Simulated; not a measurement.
## Run report: Al8P8C (charge +2), single-point calculation

- system: Al8P8C (defect cell, 17 atoms in the cell, total charge +2)
- method: DFT, revPBE, plane waves, PAW, spin-polarised

The structure derives from a Materials Project entry. Figures and captions count atoms from 1; the log counts them from 0 in places.

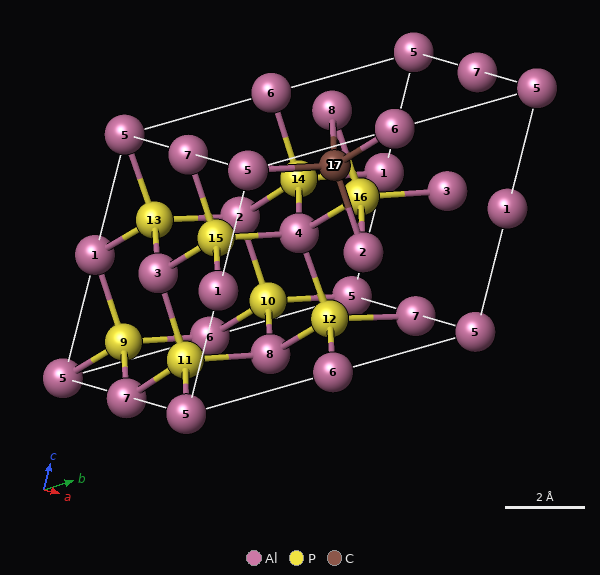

Figure 1. The input geometry (ball-and-stick view of the cell of the calculation, seen slightly off an axis; atoms are numbered from 1 in the order of the input).

**The input**
```yaml
crystal:
  lattice:
    - [0.0, 5.5073398843, -5.5073398843]
    - [5.5073398843, 5.5073398843, 0.0]
    - [5.5073398843, 0.0, -5.5073398843]
  atoms:
    - { symbol: Al, position: [-0.009750474, 0.003250158, 0.503250158] }
    - { symbol: Al, position: [0.0018912682, 0.5018912682, 0.4943261955] }
    - { symbol: Al, position: [0.503250158, 0.003250158, 0.503250158] }
    - { symbol: Al, position: [0.503250158, 0.490249526, 0.503250158] }
    - { symbol: Al, position: [0.0018912682, -0.0056738045, 1.0018912682] }
    - { symbol: Al, position: [0.0018912682, 0.5018912682, 1.0018912682] }
    - { symbol: Al, position: [0.503250158, 0.003250158, 0.990249526] }
    - { symbol: Al, position: [0.4943261955, 0.5018912682, 1.0018912682] }
    - { symbol: P, position: [0.124628122, 0.125371878, 0.124628122] }
    - { symbol: P, position: [0.125, 0.625, 0.125] }
    - { symbol: P, position: [0.625371878, 0.125371878, 0.124628122] }
    - { symbol: P, position: [0.625371878, 0.624628122, 0.124628122] }
    - { symbol: P, position: [0.124628122, 0.125371878, 0.625371878] }
    - { symbol: P, position: [0.124628122, 0.624628122, 0.625371878] }
    - { symbol: P, position: [0.625, 0.125, 0.625] }
    - { symbol: P, position: [0.625371878, 0.624628122, 0.625371878] }
    - { symbol: C, position: [0.875, 0.375, 0.875] }
  host:
    lattice:
      - [0.0, 2.7536699422, 2.7536699422]
      - [2.7536699422, 0.0, 2.7536699422]
      - [2.7536699422, 2.7536699422, 0.0]
    atoms:
      - { symbol: Al, position: [0.0, 0.0, 0.0] }
      - { symbol: P, position: [0.75, 0.75, 0.75] }
total_charge: 2
basis:
  xc_grid: 2
kpoints:
  mp_grid: { grid: [3, 3, 3], shift: [0.0, 0.0, 0.0] }
hamiltonian:
  xc: revpbe
scf:
  occupations: { method: gaussian, width: 0.01 }
output:
  forces: true
  eigenvalues: true
magnetization:
  spin_polarized: true
```

Machine: 4 threads of Arm Neoverse V2, 24 GiB of memory available, shared host.

Command:
```bash
dft run input.yaml --threads 4 --pin off --max-ram 8192MiB --backend cpu --events-out ev --progress --plain --runs-dir out
```

**The program's output**
```
Engine: dft, aarch64-unknown-linux-gnu
Pseudopotentials: kind: paw
Pseudopotential: Al, paw, valence charge 3, recommended cutoff 420 eV (normal), Al.paw
Pseudopotential: P, paw, valence charge 5, recommended cutoff 420 eV (normal), P.paw
Pseudopotential: C, paw, valence charge 4, recommended cutoff 420 eV (normal), C.paw
Functional definition: revPBE
  parameter kappa = 1.245
  parameter beta = 0.06672455060314922
  exchange = pbe_x(kappa = kappa, mu = beta*pi^2/3)
  correlation = pbe_c(beta = beta)
Crystal: 17 atoms, lattice volume = 334.084 Å³
Basis set: ecut = 420 eV, 6423 PW (Γ), exchange–correlation on 108×108×108 points (8 copies of the dense FFT grid, shifted against one another)
Bands: 50, of which v1, the nominal top of the filled ones, is band 33 counted from 1 (32 counted from 0)
Symmetry: 24 space group operations
Space group: F-43m (ITA 216), of the structure as read, at distance tolerance 6.9e-5 Å
k-points: 4 of 27 (time reversal used)
Non-local potential: Al, projectors of the file, l = 0: 2, l = 1: 2, l = 2: 1
Non-local potential: P, projectors of the file, l = 0: 2, l = 1: 2, l = 2: 2
Non-local potential: C, projectors of the file, l = 0: 2, l = 1: 2, l = 2: 1
PAW form: soft (Blöchl's): semilocal exchange-correlation on the pseudo side does not see the compensation charge
PAW frozen core: Al, regenerated for the run's functional, and the local potential with it (the file was generated under x = pbe(κ = 0.804, μ = 0.2195149727645171), c = pbe(β = 0.06672455060314922))
PAW frozen core: P, regenerated for the run's functional, and the local potential with it (the file was generated under x = pbe(κ = 0.804, μ = 0.2195149727645171), c = pbe(β = 0.06672455060314922))
PAW frozen core: C, regenerated for the run's functional, and the local potential with it (the file was generated under x = pbe(κ = 0.804, μ = 0.2195149727645171), c = pbe(β = 0.06672455060314922))
PAW one-centre angular grid: Al, 110 points (default); XC on 64 Gauss nodes
PAW one-centre angular grid: P, 110 points (default); XC on 64 Gauss nodes
PAW one-centre angular grid: C, 110 points (default); XC on 64 Gauss nodes
Initial density: superposition of atomic densities (chi_scale 0.1, normalization cell, long waves kept (reshape's long-wave potential 0.06 eV rms))
Initial wavefunctions: pseudopotential atomic-orbital guess
Functional: x = revpbe(κ = 1.245, μ = 0.2195149727645171), c = pbe(β = 0.06672455060314922)
SCF iter   1: F=—  HF=-10650.841109 eV  |F-HF|=—  |Δ(HF+E_count)|=         —  Δρ=2.43e-2 (↑2.43e-2 ↓2.43e-2)  dr2=1.18e1  dr2_m=0.00e0  M=0.000 μB ∫|m|=0.000 μB  β_m=0.30  ethr=3.10e-3  ⟨swp⟩=9.0  Hψ=1137  notcnv=0  defer=8
preconditioner: auto → Resta (q_TF=auto, 2.082 Å⁻¹)  ε∞=4.8  [insulator: Δε(μ)=0.987 eV  Ē_g=8.488 eV  σ=0.010 eV  W_gap=1.00  n_scr=58 (ndim 8)  ℏωp=16.5 eV  f_vac=0.000  D(μ)=0.00/eV (n_scr^D=0)  ε∞_Penn≈4.8]
spin=Collinear: Resta preconditioning applied to the charge; magnetization (m = ρ↑ − ρ↓) channel mixes plain (no charge-response kernel on spin).
SCF iter   2: F=—  HF=-10649.214361 eV  |F-HF|=—  |Δ(HF+E_count)|=    1.63e0  Δρ=1.61e-2 (↑1.61e-2 ↓1.61e-2)  dr2=4.54e0  dr2_m=0.00e0  M=0.000 μB ∫|m|=0.000 μB  β_m=0.50  ethr=3.10e-3  ⟨swp⟩=3.2  Hψ=357  notcnv=0  defer=50
SCF iter   3: F=—  HF=-10648.374169 eV  |F-HF|=—  |Δ(HF+E_count)|=   8.40e-1  Δρ=7.60e-3 (↑7.60e-3 ↓7.60e-3)  dr2=1.19e0  dr2_m=0.00e0  M=0.000 μB ∫|m|=0.000 μB  β_m=0.50  ethr=3.10e-3  ⟨swp⟩=2.5  Hψ=333  notcnv=0  defer=50
SCF iter   4: F=—  HF=-10643.705115 eV  |F-HF|=—  |Δ(HF+E_count)|=    4.67e0  Δρ=3.34e-2 (↑3.34e-2 ↓1.38e-2)  dr2=9.50e0  dr2_m=1.19e0  M=6.148 μB ∫|m|=6.148 μB  ethr=1.80e-3  ⟨swp⟩=3.2  Hψ=281  notcnv=0  defer=50
Mixer restart at iter 4: flushing history
SCF iter   5: F=—  HF=-10647.406417 eV  |F-HF|=—  |Δ(HF+E_count)|=         —  Δρ=1.52e-2 (↑1.30e-2 ↓1.52e-2)  dr2=1.87e-1  dr2_m=5.90e-1  M=0.593 μB ∫|m|=1.035 μB  β_m=0.50  ethr=1.80e-3  ⟨swp⟩=4.6  Hψ=982  notcnv=0  defer=61
SCF iter   6: F=—  HF=-10647.952139 eV  |F-HF|=—  |Δ(HF+E_count)|=   5.46e-1  Δρ=8.60e-3 (↑8.60e-3 ↓7.74e-3)  dr2=5.80e-2  dr2_m=1.97e-1  M=0.592 μB ∫|m|=0.836 μB  β_m=0.74  ethr=2.84e-4  ⟨swp⟩=3.4  Hψ=748  notcnv=0  defer=88
SCF iter   7: F=—  HF=-10648.234586 eV  |F-HF|=—  |Δ(HF+E_count)|=   2.82e-1  Δρ=5.19e-3 (↑3.12e-3 ↓5.19e-3)  dr2=8.30e-2  dr2_m=4.89e-2  M=0.015 μB ∫|m|=0.431 μB  β_m=0.83  ethr=8.79e-5  ⟨swp⟩=3.6  Hψ=687  notcnv=0  defer=95
SCF iter   8: F=—  HF=-10648.291376 eV  |F-HF|=—  |Δ(HF+E_count)|=   5.68e-2  Δρ=1.44e-3 (↑1.44e-3 ↓1.12e-3)  dr2=3.48e-3  dr2_m=4.67e-3  M=0.000 μB ∫|m|=0.192 μB  β_m=0.91  ethr=8.79e-5  ⟨swp⟩=3.0  Hψ=690  notcnv=0  defer=95
SCF iter   9: F=—  HF=-10648.299320 eV  |F-HF|=—  |Δ(HF+E_count)|=   7.94e-3  Δρ=5.48e-4 (↑2.95e-4 ↓5.48e-4)  dr2=1.51e-3  dr2_m=4.59e-4  M=0.000 μB ∫|m|=0.069 μB  β_m=0.96  ethr=5.28e-6  ⟨swp⟩=3.4  Hψ=688  notcnv=0  defer=100
Mixer restart at iter 9: flushing history
SCF iter  10: F=—  HF=-10648.300278 eV  |F-HF|=—  |Δ(HF+E_count)|=         —  Δρ=1.11e-4 (↑1.11e-4 ↓1.11e-4)  dr2=3.92e-4  dr2_m=0.00e0  M=0.000 μB ∫|m|=0.000 μB  β_m=0.96  ethr=2.29e-6  ⟨swp⟩=6.5  Hψ=615  notcnv=0  defer=50
SCF iter  11: F=—  HF=-10648.300462 eV  |F-HF|=—  |Δ(HF+E_count)|=   1.83e-4  Δρ=2.37e-4 (↑2.37e-4 ↓2.37e-4)  dr2=1.80e-3  dr2_m=0.00e0  M=0.000 μB ∫|m|=0.000 μB  β_m=0.64  ethr=5.94e-7  ⟨swp⟩=2.5  Hψ=394  notcnv=0  defer=50  recentre
SCF iter  12: F=—  HF=-10648.300221 eV  |F-HF|=—  |Δ(HF+E_count)|=   2.41e-4  Δρ=2.64e-5 (↑2.64e-5 ↓2.64e-5)  dr2=2.47e-5  dr2_m=0.00e0  M=0.000 μB ∫|m|=0.000 μB  β_m=0.76  ethr=5.94e-7  ⟨swp⟩=2.2  Hψ=296  notcnv=0  defer=50
SCF iter  13: F=—  HF=-10648.300070 eV  |F-HF|=—  |Δ(HF+E_count)|=   1.51e-4  Δρ=5.43e-6 (↑5.43e-6 ↓5.43e-6)  dr2=1.03e-6  dr2_m=0.00e0  M=0.000 μB ∫|m|=0.000 μB  β_m=0.87  ethr=3.75e-8  ⟨swp⟩=2.0  Hψ=239  notcnv=0  defer=50
SCF iter  14: F=-10648.300071 eV  HF=-10648.300071 eV  |F-HF|=5.38e-8  |Δ(HF+E_count)|=   1.31e-6  Δρ=1.48e-6 (↑1.48e-6 ↓1.48e-6)  dr2=4.47e-8  dr2_m=0.00e0  M=0.000 μB ∫|m|=0.000 μB  ethr=1.52e-10  ⟨swp⟩=19.8  Hψ=1572  notcnv=0
SCF 1 converged in 14 iterations: F = -10648.300071 eV  dr2 = 4.47e-8
  greatest PAW one-centre occupation: 0.785 electrons in one spin orbital (limit 2), on the P atom at site 12 (counted from 0), in its partial waves of l = 0
```

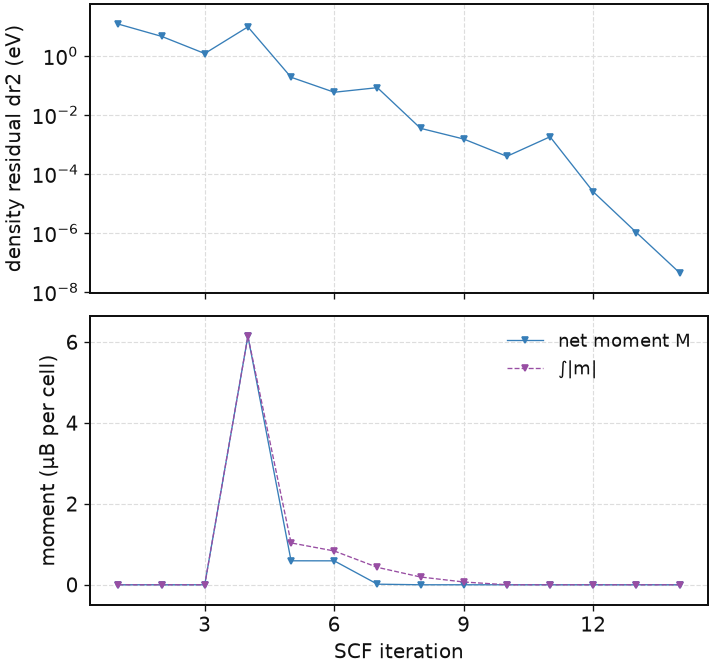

Figure 2. Convergence of the self-consistent field: density residual dr2 and magnetic moment against the SCF iteration. The residual falls unevenly and jumps up by a factor of two or more 2 times on the way down. The net moment starts and ends at 0.0 μB per cell, with excursions between 0.0 and 6.1 on the way, and ∫|m| falls to zero.

```
SCF converged after 14 iterations
Magnetization: 0.0000 μB (33.0000 up, 33.0000 down)
Absolute magnetization: 0.0000 μB (∫|ρ↑−ρ↓|)
Spin contamination: 0.0000 ħ² per cell (⟨S²⟩ above its minimum at these occupations)
Per-site moments (μB) at R_I (Å): [(0.0, 0.9581309339274215), (0.0, 0.968824946796298), (0.0, 0.9581309339274212), (0.0, 0.9581309339274215), (0.0, 0.968824946796298), (0.0, 0.9688249467962975), (0.0, 0.9581309339274213), (0.0, 0.968824946796298), (0.0, 0.9878145379208244), (0.0, 0.9688249467962975), (0.0, 0.9878145379208244), (0.0, 0.9878145379208235), (0.0, 0.9878145379208244), (0.0, 0.9878145379208242), (0.0, 0.9581309339274212), (0.0, 0.9878145379208247), (0.0, 0.9985922551238104)]
Free energy (F): -10648.300071 eV
Harris-Foulkes:  -10648.300071 eV  (|F-HF|=5.38e-8)
Internal energy: -10648.300071 eV  (E = F + TS)
E sigma→0 (E₀):  -10648.300071 eV
Fermi energy:    4.951289 eV
--- Per-component energies (eV) ---
  E_band       = 33.485433
  E_kinetic    = 795.813027
  E_local      = -781.669666  (includes V_loc(G=0)·N_el)
  E_nonlocal   = 371.870638
  E_hartree    = 241.967648
  E_xc         = -837.602161
  E_vxc        = -747.836613  (∫ρ·V_xc dr)
  E_paw        = -8424.495127  (= ΣΔE_a)
  E_vpaw       = -88.627363  (= ΣTr[D̂ρ^β])
  E_aug_tail   = 0.000013  (compensation charges beyond the density's cutoff)
  E_ewald      = -2013.870436
  E_core_change = -0.314005  (= ΣΔE_core)
  E_smearing   = -0.000000  (= −TS)
  E_closure    = -0.000000  (closes the sum)
  E_deformation_potential = 24.332398  (in the stress; not in F)
  Σ components = -10648.300071   (vs F -10648.300071, Δ=0.00e0)
--- Forces (eV/Å), atoms counted from 1 ---
  atom   1  Al    -0.01051825     0.01051825    -0.01051825
  atom   2  Al    -0.00123304     0.00123304     0.00123304
  atom   3  Al    -0.01051825    -0.01051825     0.01051825
  atom   4  Al     0.01051825     0.01051825     0.01051825
  atom   5  Al    -0.00123304    -0.00123304    -0.00123304
  atom   6  Al     0.00123304     0.00123304    -0.00123304
  atom   7  Al     0.01051825    -0.01051825    -0.01051825
  atom   8  Al     0.00123304    -0.00123304     0.00123304
  atom   9  P     -0.00000000    -0.00000000    -0.00618336
  atom  10  P     -0.00000000    -0.00000000     0.00000000
  atom  11  P     -0.00000000    -0.00618336    -0.00000000
  atom  12  P      0.00618336     0.00000000    -0.00000000
  atom  13  P     -0.00618336    -0.00000000     0.00000000
  atom  14  P     -0.00000000     0.00618336     0.00000000
  atom  15  P     -0.00000000    -0.00000000     0.00000000
  atom  16  P     -0.00000000     0.00000000     0.00618336
  atom  17  C     -0.00000000     0.00000000    -0.00000000
  max |Σ_I F_I| component: 1.74e-16 eV/Å
--- Band table (eV; the first three rows and the last of 8) ---
  k-point 0 ↑: bands = ["-6.9404", "-4.9248", "-4.7641", "-4.7641", "-4.7641", "-4.5673", "-4.0504", "-4.0504", "-3.5290", "-0.3731", "-0.3731", "-0.3731", "-0.2019", "-0.2019", "-0.2019", "1.5515", "2.2739", "2.2739", "2.2739", "3.1065", "3.1065", "3.1065", "4.2630", "4.2630", "4.2853", "4.2853", "4.2853", "4.3719", "4.3719", "4.3719", "4.8102", "4.8102", "4.8102", "5.8115", "5.8115", "5.8115", "6.9375", "6.9375", "7.7112", "7.7112", "7.7112", "7.9047", "8.2185", "8.3435", "8.3435", "8.3435", "9.7276", "9.7276", "9.7276", "9.9719"]
  k-point 1 ↑: bands = ["-6.7757", "-5.4801", "-4.7455", "-4.6451", "-4.6451", "-4.4000", "-4.2752", "-4.2752", "-3.4568", "-0.2627", "0.0592", "0.0592", "0.1670", "0.1670", "0.6773", "1.4085", "1.8854", "1.8854", "2.7527", "2.7907", "2.7907", "3.1879", "3.2317", "3.2317", "3.3539", "3.5132", "3.8087", "3.8087", "3.9668", "4.4523", "4.4523", "4.7527", "4.7527", "5.0928", "6.3748", "6.3748", "7.5917", "7.5917", "8.2370", "8.5019", "8.5608", "8.5608", "8.8362", "9.0925", "9.0925", "9.5940", "10.1496", "10.1496", "10.2809", "10.2809"]
  k-point 2 ↑: bands = ["-6.7251", "-5.3656", "-4.8399", "-4.8399", "-4.7671", "-4.6924", "-4.1147", "-4.0194", "-3.3852", "-0.1385", "-0.1385", "0.3385", "0.4965", "0.4965", "0.6815", "1.4526", "1.8692", "1.8692", "2.3560", "2.6046", "2.8433", "2.9597", "2.9597", "3.1418", "3.1418", "3.2520", "3.8560", "4.0635", "4.0635", "4.2132", "4.3177", "4.3460", "4.3460", "5.9642", "5.9953", "5.9953", "7.7165", "8.4424", "8.5846", "8.8655", "8.9417", "9.0573", "9.4254", "9.4254", "9.4916", "9.4916", "9.6450", "10.2334", "10.3675", "10.3675"]
  k-point 3 ↓: bands = ["-6.6458", "-5.4180", "-5.2709", "-4.7280", "-4.7095", "-4.2471", "-4.2291", "-4.2006", "-3.4078", "-0.0727", "0.1330", "0.1517", "0.7687", "0.9221", "1.4374", "1.5034", "1.6234", "1.6630", "2.0406", "2.2186", "2.5576", "2.6674", "2.9860", "3.0674", "3.2776", "3.3893", "3.6579", "3.6905", "3.7706", "3.8306", "3.9681", "4.1772", "4.7696", "5.7133", "5.9712", "6.4616", "8.3294", "8.7525", "8.8012", "9.0944", "9.2550", "9.3713", "9.6909", "9.7863", "9.9788", "10.0834", "10.1841", "10.1871", "10.4913", "10.5188"]
```

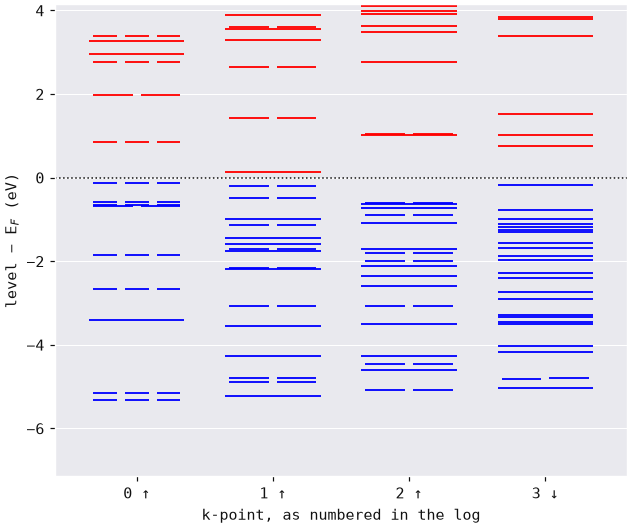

Figure 3. Kohn–Sham levels near the Fermi level (dotted) at the few k-points that the log prints; levels within 0.02 eV of each other stand side by side. Among these points the highest filled and lowest empty levels are 0.28 eV apart, which is the gap on the mesh.

**Results in brief**

```json
{"quantity": "outcome", "value": "converged"}
{"quantity": "electrons treated", "value": "66"}
{"quantity": "free energy", "value": "−10648.3001 eV"}
{"quantity": "Fermi energy", "value": "4.951 eV"}
{"quantity": "gap on the k-point mesh", "value": "0.28 eV"}
{"quantity": "net moment of the cell", "value": "0.00 μB"}
{"quantity": "integrated absolute moment", "value": "0.00 μB"}
{"quantity": "largest force (length of the vector)", "value": "0.018 eV/Å"}
{"quantity": "wall time", "value": "3.7 s (CPU time 13 s)"}
{"quantity": "peak memory", "value": "0.69 GiB"}
```

**Remarks**

Settings chosen away from the usual ones: magnetization set to {"spin_polarized": true}; hamiltonian.xc set to revpbe (from pbe); basis.ecutwfc removed. The program warns: spin is on but no starting moments are given; the state was not tested for a lower one.
